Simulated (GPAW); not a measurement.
**BaS (Fm-3m): how ε∞ follows the gap**

The empty bands of BaS (Fm-3m) are shifted up rigidly by Δ, and ε∞ is computed for each shift.

It takes space group Fm-3m (No. 225, cubic). Conventional cell: a = 6.388 Å, b = 6.388 Å, c = 6.388 Å, α = 90.00°, β = 90.00°, γ = 90.00°. Around Ba on site a lie 6 S at 3.19 Å. S on site b is surrounded by 6 Ba at 3.19 Å.

Method: GPAW 26.7.0, PBE, RPA, k-mesh 9×9×9, local fields up to 50 eV, Lorentzian half width 0.15 eV.

Launch of the response step: `OMP_NUM_THREADS=1 python df.py`. The series took 2.9 min in all, its band step included, on 1 thread of Arm Neoverse V1, with other jobs on the host.

```
Δ (eV)     ε∞
  0.00  4.501
  0.40  4.290
  0.80  4.108
  1.20      ?
  1.60  3.808
  2.00  3.682
```

With one effective transition at E₀ and fixed dipole strength, ε∞ − 1 = A/(E₀ + Δ), so 1/(ε∞ − 1) is linear in Δ.

Working, on the rows shown:

| x = Δ (eV) | y = 1/(ε∞ − 1) |
| --- | --- |
| 0 | 0.285633 |
| 0.4 | 0.303951 |
| 0.8 | 0.32175 |
| 1.6 | 0.356125 |
| 2 | 0.372856 |

Means: x̄ = 0.96, ȳ = 0.32806. Σ(x − x̄)(y − ȳ) = 0.1198, Σ(x − x̄)² = 2.752. Slope = 0.1198 / 2.752 = 0.04353; intercept = ȳ − slope · x̄ = 0.28628. Turned back into ε∞, the line misses the rows shown by at most 0.0079.

Task: What does the fit predict for the withheld row, and how well does it do?

Result: At x = 1.2 the line gives y = 0.33851, that is 3.954. The run gave 3.949, so the interpolation is off by 0.0051, 0.6 % of the range in the table.

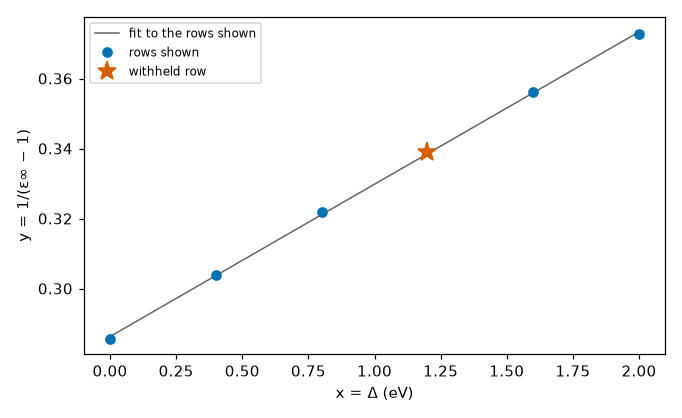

Refitted with all rows, the slope is 0.04357 and the intercept 0.28633. These give E₀ = intercept/slope = 6.6 eV, far above the least direct gap of 2.30 eV: most of the screening comes from transitions well over the edge. Over the first step ε∞ falls by 12 % per eV. Excitons are left out; PBE gaps are as a rule too small. The values come from a sum over the points of one k-mesh and carry its error, which grows as the direct gap shrinks. Spin-orbit coupling is left out.

[Logs are printed without paths, hosts, clocks, repeated set-up lines and the standing remarks that a program may print on its own settings, such as how far it seeks lower states.]
